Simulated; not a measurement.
## AlSi: geometry relaxation (part 1 of 2)

System: AlSi (interface cell, 12 atoms in the cell).
Method: DFT PBE, scalar-relativistic, plane waves, PAW, no spin polarisation.

The structure derives from an entry of the Crystallography Open Database. It belongs to a series of runs on one base structure; here: film shifted by (0, 0) in the plane. Figures and captions count atoms from 1; the log counts them from 0 in places.

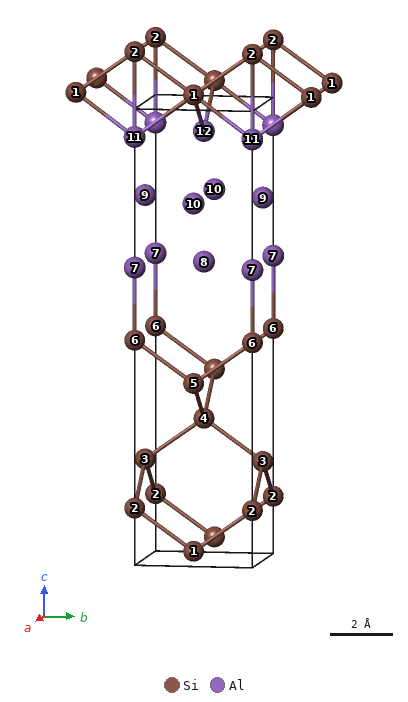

Figure 1. The starting structure (ball-and-stick view of the cell of the calculation, seen slightly off an axis; bonded neighbours outside the cell are drawn too; atoms are numbered from 1 in the order of the input).

## The input
```yaml
crystal:
  lattice:
    - [3.8677060746, 0.0, 0.0]
    - [0.0, 3.8677060746, 0.0]
    - [0.0, 0.0, 14.878189471]
  atoms:
    - { symbol: Si, position: [0.0, 0.5, 0.0336062396] }
    - { symbol: Si, position: [0.0, 0.0, 0.1255153122] }
    - { symbol: Si, position: [-0.5, 0.0, 0.2174243848] }
    - { symbol: Si, position: [-0.5, -0.5, 0.3093334574] }
    - { symbol: Si, position: [-1.0, -0.5, 0.4012425301] }
    - { symbol: Si, position: [-1.0, -1.0, 0.4931516027] }
    - { symbol: Al, position: [-1.0, -1.0, 0.6524451783] }
    - { symbol: Al, position: [-0.5, -0.5, 0.6524451783] }
    - { symbol: Al, position: [-1.4971085575, -1.0, 0.7956409111] }
    - { symbol: Al, position: [-0.9971085575, -0.5, 0.7956409111] }
    - { symbol: Al, position: [-1.9942171149, -1.0, 0.9388366439] }
    - { symbol: Al, position: [-1.4942171149, -0.5, 0.9388366439] }
basis:
  ecutwfc: 420
kpoints:
  mp_grid: { grid: [9, 9, 2] }
hamiltonian:
  xc: pbe
scf:
  occupations: { method: gaussian, width: 0.1 }
output:
  forces: true
  stress: true
  eigenvalues: true
  populations: true
relax:
  adjacent_minimum: "off"
  f_tol: 0.02
  max_steps: 70
  cell: { fix: [a, b, gamma, alpha, beta], stress_tol: 0.15 }
```

Run on 4 threads of AMD EPYC (Zen 5), 64 GiB of memory available, shared host.

Launch command:
```bash
dft run input.yaml --threads 4 --pin off --max-ram 10240MiB --backend cpu --events-out ev --progress --plain --runs-dir out
```

## Log
```
Engine: dft, x86_64-unknown-linux-gnu
Pseudopotentials: kind: paw
Pseudopotential: Si, paw, valence charge 4, recommended cutoff 420 eV (normal), Si.paw
Pseudopotential: Al, paw, valence charge 3, recommended cutoff 420 eV (normal), Al.paw
Functional definition: PBE
  parameter kappa = 0.804
  parameter beta = 0.06672455060314922
  exchange = pbe_x(kappa = kappa, mu = beta*pi^2/3)
  correlation = pbe_c(beta = beta)
Crystal: 12 atoms, lattice volume = 222.565 Å³
Basis set: ecut = 420 eV, 4393 PW (Γ), exchange–correlation on 54×54×200 points (8 copies of the dense FFT grid, shifted against one another)
Bands: 33, of which v1, the nominal top of the filled ones, is band 21 counted from 1 (20 counted from 0)
Symmetry: 2 space group operations
Space group: Pm (ITA 6), of the structure as read, at distance tolerance 6.1e-5 Å
k-points: 50 of 162 (time reversal used)
Non-local potential: Si, projectors of the file, l = 0: 2, l = 1: 2, l = 2: 2
Non-local potential: Al, projectors of the file, l = 0: 2, l = 1: 2, l = 2: 1
PAW form: soft (Blöchl's): semilocal exchange-correlation on the pseudo side does not see the compensation charge
PAW one-centre angular grid: Si, 110 points (default); XC on 64 Gauss nodes
PAW one-centre angular grid: Al, 110 points (default); XC on 64 Gauss nodes
Initial density: superposition of atomic densities (neutral atoms: chi_scale 0, normalization atom), corrected by the library's trained network
Initial wavefunctions: pseudopotential atomic-orbital guess
Functional: x = pbe(κ = 0.804, μ = 0.2195149727645171), c = pbe(β = 0.06672455060314922)
SCF iter   1: F=—  HF=-7036.937488 eV  |F-HF|=—  |Δ(HF+E_count)|=         —  Δρ=2.67e-3  dr2=1.15e-1  ethr=1.77e-3  ⟨swp⟩=7.4  Hψ=9237  notcnv=0  defer=11
preconditioner: auto → Kerker (q_TF=auto, 2.066 Å⁻¹)  [metal: Δε(μ)=0.005 eV  Ē_g=7.233 eV  σ=0.100 eV  W_gap=0.03  n_scr=36 (ndim 8)  ℏωp=16.1 eV  f_vac=0.000  D(μ)=4.59/eV (n_scr^D=28)]
SCF iter   2: F=—  HF=-7036.930304 eV  |F-HF|=—  |Δ(HF+E_count)|=   7.18e-3  Δρ=1.41e-3  dr2=2.37e-2  ethr=2.73e-4  ⟨swp⟩=1.0  Hψ=2050  notcnv=0  defer=15
SCF iter   3: F=—  HF=-7036.928064 eV  |F-HF|=—  |Δ(HF+E_count)|=   2.24e-3  Δρ=3.59e-4  dr2=9.08e-4  ethr=5.65e-5  ⟨swp⟩=1.6  Hψ=1741  notcnv=0  defer=15
SCF iter   4: F=—  HF=-7036.928065 eV  |F-HF|=—  |Δ(HF+E_count)|=   1.14e-6  Δρ=1.09e-4  dr2=1.53e-4  ethr=2.16e-6  ⟨swp⟩=2.5  Hψ=2382  notcnv=0  defer=15
SCF iter   5: F=—  HF=-7036.928074 eV  |F-HF|=—  |Δ(HF+E_count)|=   9.45e-6  Δρ=3.49e-5  dr2=1.99e-5  ethr=3.64e-7  ⟨swp⟩=1.0  Hψ=1416  notcnv=0  defer=15
SCF iter   6: F=—  HF=-7036.928110 eV  |F-HF|=—  |Δ(HF+E_count)|=   3.61e-5  Δρ=1.03e-5  dr2=2.63e-6  ethr=4.73e-8  ⟨swp⟩=1.7  Hψ=1957  notcnv=0  defer=15
SCF iter   7: F=—  HF=-7036.928110 eV  |F-HF|=—  |Δ(HF+E_count)|=   8.67e-8  Δρ=2.80e-6  dr2=2.36e-7  ethr=6.27e-9  ⟨swp⟩=1.9  Hψ=1821  notcnv=0  defer=15
SCF iter   8: F=-7036.928110 eV  HF=-7036.928110 eV  |F-HF|=2.14e-8  |Δ(HF+E_count)|=   1.09e-8  Δρ=9.98e-7  dr2=2.48e-8  ethr=2.38e-10  ⟨swp⟩=10.9  Hψ=7676  notcnv=0
SCF 1 converged in 8 iterations: F = -7036.928110 eV  dr2 = 2.48e-8
  greatest PAW one-centre occupation: 0.664 electrons in one spin orbital (limit 2), on the Si atom at site 5 (counted from 0), in its partial waves of l = 0
relax step   1: F+E_penalty+E_count = -7036.92811037 eV  Δ(F+E_penalty+E_count) = +0.000e0 eV  max|allowed force component| = 2.160e0 eV/Å  Δτ_max = 0.0000 Å  P = +4.185 GPa  Ω = 222.565 Å³  fix = [a, b, alpha, beta, gamma]  reactions: a +2.648, b +4.267 GPa; beta -0.128 GPa/rad  (8 SCF iters, dr2 threshold 1.00e-7 eV, accepted)
Crystal: 12 atoms, lattice volume = 226.767 Å³
Basis set: ecut = 420 eV, 4507 PW (Γ), exchange–correlation on 54×54×200 points (8 copies of the dense FFT grid, shifted against one another)
Initial density: handed on by an earlier stage of this run
Initial wavefunctions: those handed on with the density
iter 1 solved again at ethr=2.21e-3 eV; its pass at ethr=3.10e-3 eV (dr2=9.30e-1 eV) is discarded
SCF iter   1: F=—  HF=-7037.535364 eV  |F-HF|=—  |Δ(HF+E_count)|=         —  Δρ=7.01e-3  dr2=8.53e-1  ethr=2.21e-3  ⟨swp⟩=1.2  Hψ=10501  notcnv=0
preconditioner: auto → Kerker (q_TF=auto, 2.060 Å⁻¹)  [metal: Δε(μ)=0.019 eV  Ē_g=7.148 eV  σ=0.100 eV  W_gap=0.11  n_scr=36 (ndim 8)  ℏωp=16.0 eV  f_vac=0.000  D(μ)=4.12/eV (n_scr^D=20)]
SCF iter   2: F=—  HF=-7037.492429 eV  |F-HF|=—  |Δ(HF+E_count)|=   4.29e-2  Δρ=3.93e-3  dr2=2.24e-1  ethr=2.03e-3  ⟨swp⟩=1.0  Hψ=1650  notcnv=0
SCF iter   3: F=—  HF=-7037.477280 eV  |F-HF|=—  |Δ(HF+E_count)|=   1.51e-2  Δρ=4.91e-4  dr2=3.41e-3  ethr=5.35e-4  ⟨swp⟩=1.0  Hψ=1652  notcnv=0
SCF iter   4: F=—  HF=-7037.477408 eV  |F-HF|=—  |Δ(HF+E_count)|=   1.28e-4  Δρ=1.42e-4  dr2=3.58e-4  ethr=8.11e-6  ⟨swp⟩=2.2  Hψ=2067  notcnv=0
SCF iter   5: F=—  HF=-7037.477432 eV  |F-HF|=—  |Δ(HF+E_count)|=   2.35e-5  Δρ=4.05e-5  dr2=2.58e-5  ethr=8.53e-7  ⟨swp⟩=1.4  Hψ=1754  notcnv=0
SCF iter   6: F=—  HF=-7037.477431 eV  |F-HF|=—  |Δ(HF+E_count)|=   5.03e-7  Δρ=1.24e-5  dr2=1.98e-6  ethr=6.15e-8  ⟨swp⟩=2.1  Hψ=2041  notcnv=0
SCF iter   7: F=-7037.477431 eV  HF=-7037.477431 eV  |F-HF|=1.61e-8  |Δ(HF+E_count)|=   1.01e-7  Δρ=2.92e-6  dr2=5.70e-8  ethr=2.86e-9  ⟨swp⟩=8.9  Hψ=8112  notcnv=0
SCF 2 converged in 7 iterations: F = -7037.477431 eV  dr2 = 5.70e-8
  greatest PAW one-centre occupation: 0.663 electrons in one spin orbital (limit 2), on the Si atom at site 5 (counted from 0), in its partial waves of l = 0
relax step   2: F+E_penalty+E_count = -7037.47743122 eV  Δ(F+E_penalty+E_count) = -5.493e-1 eV  max|allowed force component| = 1.046e0 eV/Å  Δτ_max = 0.1519 Å  P = +1.748 GPa  Ω = 226.767 Å³  energy of the carried Pulay correction = -1.062e-3 eV  fix = [a, b, alpha, beta, gamma]  reactions: a +1.329, b +1.817 GPa; beta -0.067 GPa/rad  (7 SCF iters, dr2 threshold 1.20e-6 eV, accepted)
Crystal: 12 atoms, lattice volume = 229.672 Å³
Basis set: ecut = 420 eV, 4563 PW (Γ), exchange–correlation on 54×54×200 points (8 copies of the dense FFT grid, shifted against one another)
iter 1 solved again at ethr=2.80e-4 eV; its pass at ethr=3.10e-3 eV (dr2=1.17e-1 eV) is discarded
SCF iter   1: F=—  HF=-7037.654857 eV  |F-HF|=—  |Δ(HF+E_count)|=         —  Δρ=3.85e-3  dr2=9.21e-2  ethr=2.80e-4  ⟨swp⟩=1.3  Hψ=9979  notcnv=0
preconditioner: auto → Kerker (q_TF=auto, 2.055 Å⁻¹)  [metal: Δε(μ)=0.015 eV  Ē_g=7.098 eV  σ=0.100 eV  W_gap=0.08  n_scr=38 (ndim 8)  ℏωp=15.9 eV  f_vac=0.000  D(μ)=3.82/eV (n_scr^D=20)]
SCF iter   2: F=—  HF=-7037.641884 eV  |F-HF|=—  |Δ(HF+E_count)|=   1.30e-2  Δρ=2.19e-3  dr2=2.99e-2  ethr=2.19e-4  ⟨swp⟩=1.0  Hψ=1651  notcnv=0
SCF iter   3: F=—  HF=-7037.636773 eV  |F-HF|=—  |Δ(HF+E_count)|=   5.11e-3  Δρ=2.51e-4  dr2=1.19e-3  ethr=7.12e-5  ⟨swp⟩=2.4  Hψ=2400  notcnv=0
SCF iter   4: F=—  HF=-7037.636782 eV  |F-HF|=—  |Δ(HF+E_count)|=   9.11e-6  Δρ=6.24e-5  dr2=1.56e-4  ethr=2.84e-6  ⟨swp⟩=1.2  Hψ=1735  notcnv=0
SCF iter   5: F=—  HF=-7037.636774 eV  |F-HF|=—  |Δ(HF+E_count)|=   7.49e-6  Δρ=2.83e-5  dr2=1.16e-5  ethr=3.72e-7  ⟨swp⟩=1.0  Hψ=1650  notcnv=0
SCF iter   6: F=-7037.636774 eV  HF=-7037.636774 eV  |F-HF|=1.63e-7  |Δ(HF+E_count)|=   1.31e-8  Δρ=6.38e-6  dr2=3.23e-7  ethr=2.86e-9  ⟨swp⟩=7.0  Hψ=8604  notcnv=0
SCF 3 converged in 6 iterations: F = -7037.636774 eV  dr2 = 3.23e-7
  greatest PAW one-centre occupation: 0.662 electrons in one spin orbital (limit 2), on the Si atom at site 5 (counted from 0), in its partial waves of l = 0
relax step   3: F+E_penalty+E_count = -7037.63677433 eV  Δ(F+E_penalty+E_count) = -1.593e-1 eV  max|allowed force component| = 1.629e-1 eV/Å  Δτ_max = 0.1542 Å  P = +0.564 GPa  Ω = 229.672 Å³  energy of the carried Pulay correction = -1.784e-3 eV  fix = [a, b, alpha, beta, gamma]  reactions: a +0.799, b +0.718 GPa; beta -0.022 GPa/rad  (6 SCF iters, dr2 threshold 1.20e-6 eV, accepted)
Crystal: 12 atoms, lattice volume = 230.662 Å³
iter 1 solved again at ethr=1.61e-4 eV; its pass at ethr=3.10e-3 eV (dr2=6.78e-2 eV) is discarded
SCF iter   1: F=—  HF=-7037.649982 eV  |F-HF|=—  |Δ(HF+E_count)|=         —  Δρ=2.15e-3  dr2=5.48e-2  ethr=1.61e-4  ⟨swp⟩=1.3  Hψ=9278  notcnv=0
preconditioner: auto → Kerker (q_TF=auto, 2.054 Å⁻¹)  [metal: Δε(μ)=0.008 eV  Ē_g=7.088 eV  σ=0.100 eV  W_gap=0.05  n_scr=38 (ndim 8)  ℏωp=15.8 eV  f_vac=0.000  D(μ)=3.84/eV (n_scr^D=20)]
SCF iter   2: F=—  HF=-7037.646095 eV  |F-HF|=—  |Δ(HF+E_count)|=   3.89e-3  Δρ=1.24e-3  dr2=1.49e-2  ethr=1.31e-4  ⟨swp⟩=1.0  Hψ=1650  notcnv=0
SCF iter   3: F=—  HF=-7037.644558 eV  |F-HF|=—  |Δ(HF+E_count)|=   1.54e-3  Δρ=1.52e-4  dr2=2.41e-4  ethr=3.55e-5  ⟨swp⟩=1.2  Hψ=1658  notcnv=0
SCF iter   4: F=—  HF=-7037.644656 eV  |F-HF|=—  |Δ(HF+E_count)|=   9.79e-5  Δρ=4.63e-5  dr2=3.51e-5  ethr=5.74e-7  ⟨swp⟩=2.4  Hψ=2300  notcnv=0
SCF iter   5: F=—  HF=-7037.644654 eV  |F-HF|=—  |Δ(HF+E_count)|=   1.46e-6  Δρ=1.77e-5  dr2=3.93e-6  ethr=8.35e-8  ⟨swp⟩=2.3  Hψ=2359  notcnv=0
SCF iter   6: F=-7037.644654 eV  HF=-7037.644654 eV  |F-HF|=2.52e-7  |Δ(HF+E_count)|=   3.98e-7  Δρ=4.91e-6  dr2=3.63e-7  ethr=2.86e-9  ⟨swp⟩=7.8  Hψ=7711  notcnv=0
SCF 4 converged in 6 iterations: F = -7037.644654 eV  dr2 = 3.63e-7
  greatest PAW one-centre occupation: 0.661 electrons in one spin orbital (limit 2), on the Si atom at site 5 (counted from 0), in its partial waves of l = 0
relax step   4: F+E_penalty+E_count = -7037.64465359 eV  Δ(F+E_penalty+E_count) = -7.879e-3 eV  max|allowed force component| = 9.354e-2 eV/Å  Δτ_max = 0.0770 Å  P = +0.461 GPa  Ω = 230.662 Å³  energy of the carried Pulay correction = -2.028e-3 eV  fix = [a, b, alpha, beta, gamma]  reactions: a +0.783, b +0.576 GPa; beta -0.018 GPa/rad  (6 SCF iters, dr2 threshold 1.20e-6 eV, accepted)
Crystal: 12 atoms, lattice volume = 230.545 Å³
iter 1 solved again at ethr=8.32e-6 eV; its pass at ethr=3.10e-3 eV (dr2=3.49e-3 eV) is discarded
SCF iter   1: F=—  HF=-7037.647595 eV  |F-HF|=—  |Δ(HF+E_count)|=         —  Δρ=7.51e-4  dr2=4.21e-3  ethr=8.32e-6  ⟨swp⟩=2.6  Hψ=8788  notcnv=0
preconditioner: auto → Kerker (q_TF=auto, 2.054 Å⁻¹)  [metal: Δε(μ)=0.014 eV  Ē_g=7.088 eV  σ=0.100 eV  W_gap=0.08  n_scr=38 (ndim 8)  ℏωp=15.8 eV  f_vac=0.000  D(μ)=3.69/eV (n_scr^D=20)]
SCF iter   2: F=—  HF=-7037.647149 eV  |F-HF|=—  |Δ(HF+E_count)|=   4.46e-4  Δρ=4.27e-4  dr2=1.27e-3  ethr=8.32e-6  ⟨swp⟩=1.0  Hψ=1650  notcnv=0
SCF iter   3: F=—  HF=-7037.646969 eV  |F-HF|=—  |Δ(HF+E_count)|=   1.79e-4  Δρ=4.59e-5  dr2=1.73e-5  ethr=3.02e-6  ⟨swp⟩=2.2  Hψ=2255  notcnv=0
SCF iter   4: F=—  HF=-7037.647027 eV  |F-HF|=—  |Δ(HF+E_count)|=   5.81e-5  Δρ=9.99e-6  dr2=2.29e-6  ethr=4.12e-8  ⟨swp⟩=2.4  Hψ=2644  notcnv=0
SCF iter   5: F=-7037.647027 eV  HF=-7037.647027 eV  |F-HF|=1.52e-7  |Δ(HF+E_count)|=   8.77e-8  Δρ=3.28e-6  dr2=1.98e-7  ethr=1.30e-9  ⟨swp⟩=7.2  Hψ=7538  notcnv=0
SCF 5 converged in 5 iterations: F = -7037.647027 eV  dr2 = 1.98e-7
relax step   5: F+E_penalty+E_count = -7037.64702695 eV  Δ(F+E_penalty+E_count) = -2.373e-3 eV  max|allowed force component| = 2.882e-2 eV/Å  Δτ_max = 0.0298 Å  P = +0.445 GPa  Ω = 230.545 Å³  energy of the carried Pulay correction = -2.000e-3 eV  fix = [a, b, alpha, beta, gamma]  reactions: a +0.766, b +0.581 GPa; beta -0.017 GPa/rad  (5 SCF iters, dr2 threshold 5.47e-7 eV, accepted)
Crystal: 12 atoms, lattice volume = 230.589 Å³
iter 1 solved again at ethr=1.91e-7 eV; its pass at ethr=3.10e-3 eV (dr2=8.02e-5 eV) is discarded
SCF iter   1: F=—  HF=-7037.647105 eV  |F-HF|=—  |Δ(HF+E_count)|=         —  Δρ=1.61e-4  dr2=8.85e-5  ethr=1.91e-7  ⟨swp⟩=2.8  Hψ=8559  notcnv=0
preconditioner: auto → Kerker (q_TF=auto, 2.054 Å⁻¹)  [metal: Δε(μ)=0.015 eV  Ē_g=7.089 eV  σ=0.100 eV  W_gap=0.09  n_scr=38 (ndim 8)  ℏωp=15.8 eV  f_vac=0.000  D(μ)=3.69/eV (n_scr^D=20)]
SCF iter   2: F=—  HF=-7037.647147 eV  |F-HF|=—  |Δ(HF+E_count)|=   4.14e-5  Δρ=9.25e-5  dr2=2.64e-5  ethr=1.91e-7  ⟨swp⟩=1.0  Hψ=1650  notcnv=0
SCF iter   3: F=—  HF=-7037.647142 eV  |F-HF|=—  |Δ(HF+E_count)|=   5.11e-6  Δρ=9.89e-6  dr2=7.31e-7  ethr=6.28e-8  ⟨swp⟩=1.7  Hψ=2077  notcnv=0
SCF iter   4: F=—  HF=-7037.647142 eV  |F-HF|=—  |Δ(HF+E_count)|=   5.83e-9  Δρ=2.53e-6  dr2=1.24e-7  ethr=1.74e-9  ⟨swp⟩=1.7  Hψ=2034  notcnv=0
SCF iter   5: F=-7037.647142 eV  HF=-7037.647142 eV  |F-HF|=7.55e-9  |Δ(HF+E_count)|=   2.45e-9  Δρ=7.48e-7  dr2=9.84e-9  ethr=1.24e-10  ⟨swp⟩=5.0  Hψ=5512  notcnv=0
SCF 6 converged in 5 iterations: F = -7037.647142 eV  dr2 = 9.84e-9
relax step   6: F+E_penalty+E_count = -7037.64714177 eV  Δ(F+E_penalty+E_count) = -1.148e-4 eV  max|allowed force component| = 4.478e-3 eV/Å  Δτ_max = 0.0055 Å  P = +0.446 GPa  Ω = 230.589 Å³  energy of the carried Pulay correction = -2.010e-3 eV  fix = [a, b, alpha, beta, gamma]  reactions: a +0.762, b +0.580 GPa; beta -0.016 GPa/rad  (5 SCF iters, dr2 threshold 5.19e-8 eV, accepted)
Basis set: ecut = 420 eV, 4563 PW (Γ), exchange–correlation on 54×54×216 points (8 copies of the dense FFT grid, shifted against one another)
Initial wavefunctions: pseudopotential atomic-orbital guess (no wavefunctions were taken with the density)
iter 1 solved again at ethr=8.21e-7 eV; its pass at ethr=3.10e-3 eV (dr2=3.45e-4 eV) is discarded
SCF iter   1: F=—  HF=-7037.649991 eV  |F-HF|=—  |Δ(HF+E_count)|=         —  Δρ=3.94e-5  dr2=3.63e-7  ethr=8.21e-7  ⟨swp⟩=3.0  Hψ=13486  notcnv=0
eigensolver tolerance schedule: the retry pair's looser diagonalisation over-reported the residual by 947.12 of it (diagonalisation noise at 0.33 of the residual, at the tolerance the schedule requests for it); recorded, not acted on — ethr = c·dr2/N_el stays at c = 1.0e-1
preconditioner: auto → Kerker (q_TF=auto, 2.054 Å⁻¹)  [metal: Δε(μ)=0.015 eV  Ē_g=7.088 eV  σ=0.100 eV  W_gap=0.09  n_scr=38 (ndim 8)  ℏωp=15.8 eV  f_vac=0.000  D(μ)=3.69/eV (n_scr^D=20)]
SCF iter   2: F=—  HF=-7037.649999 eV  |F-HF|=—  |Δ(HF+E_count)|=   7.47e-6  Δρ=2.08e-5  dr2=9.71e-8  ethr=8.65e-10  ⟨swp⟩=2.3  Hψ=2818  notcnv=0
SCF iter   3: F=—  HF=-7037.650001 eV  |F-HF|=—  |Δ(HF+E_count)|=   1.89e-6  Δρ=1.69e-6  dr2=6.91e-9  ethr=2.31e-10  ⟨swp⟩=2.0  Hψ=2693  notcnv=0
SCF iter   4: F=—  HF=-7037.650001 eV  |F-HF|=—  |Δ(HF+E_count)|=   8.36e-9  Δρ=5.44e-7  dr2=1.57e-9  ethr=2.57e-12  ⟨swp⟩=7.5  Hψ=6667  notcnv=0
SCF iter   5: F=-7037.650001 eV  HF=-7037.650001 eV  |F-HF|=1.24e-10  |Δ(HF+E_count)|=  6.40e-10  Δρ=7.09e-8  dr2=1.46e-10  ethr=2.57e-12  ⟨swp⟩=4.0  Hψ=4451  notcnv=0
SCF 7 converged in 5 iterations: F = -7037.650001 eV  dr2 = 1.46e-10
relax step   7: F+E_penalty+E_count = -7037.65000067 eV  Δ(F+E_penalty+E_count) = -2.859e-3 eV  max|allowed force component| = 4.310e-3 eV/Å  Δτ_max = 0.0000 Å  P = +0.466 GPa  Ω = 230.589 Å³  fix = [a, b, alpha, beta, gamma]  reactions: a +0.771, b +0.591 GPa; beta -0.016 GPa/rad  stress off target by 3.56e-2 GPa on what of the cell is left free  SCF on the basis re-selected at this cell (its energy is not comparable with the rows above)  (5 SCF iters)
```

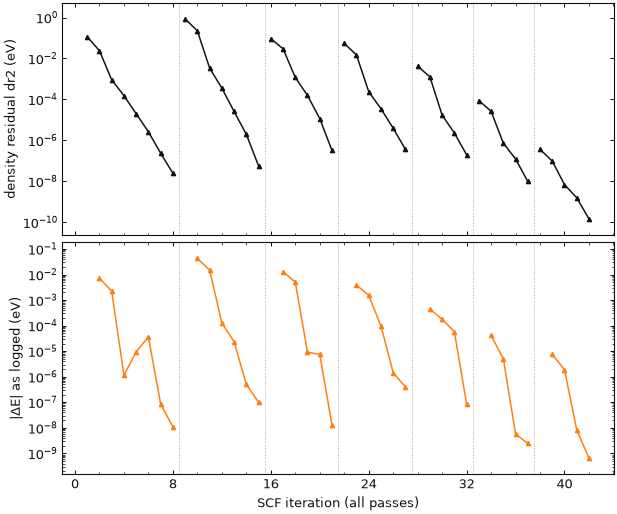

Figure 2. Convergence of the self-consistent field: density residual dr2 and size of the energy change against the SCF iteration. The dotted lines part the SCF passes of the relaxation: geometry steps, rejected trials and re-solves on a re-selected basis. The 7 passes take 5 to 8 iterations each, 42 in all.

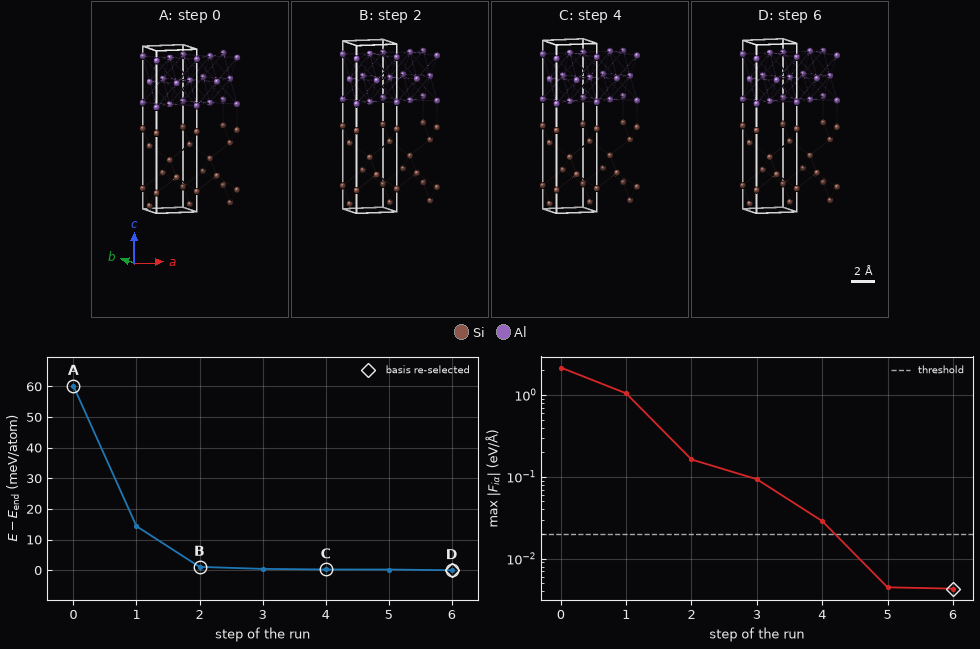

Figure 3. Frames of the relaxation (ball-and-stick view of the cell of the calculation, repeated 2 × 1 × 1, seen slightly off an axis) above the curves, on which the letters mark them (the first geometry is step 0 here and step 1 in the log).

Cost: the PBE cell relaxation behind this (12 atoms in its input) needed 26 s (wall time) on 4 threads of AMD EPYC 9R45 (Zen 5). The machine was shared, so the time is rough. The program was a development build.
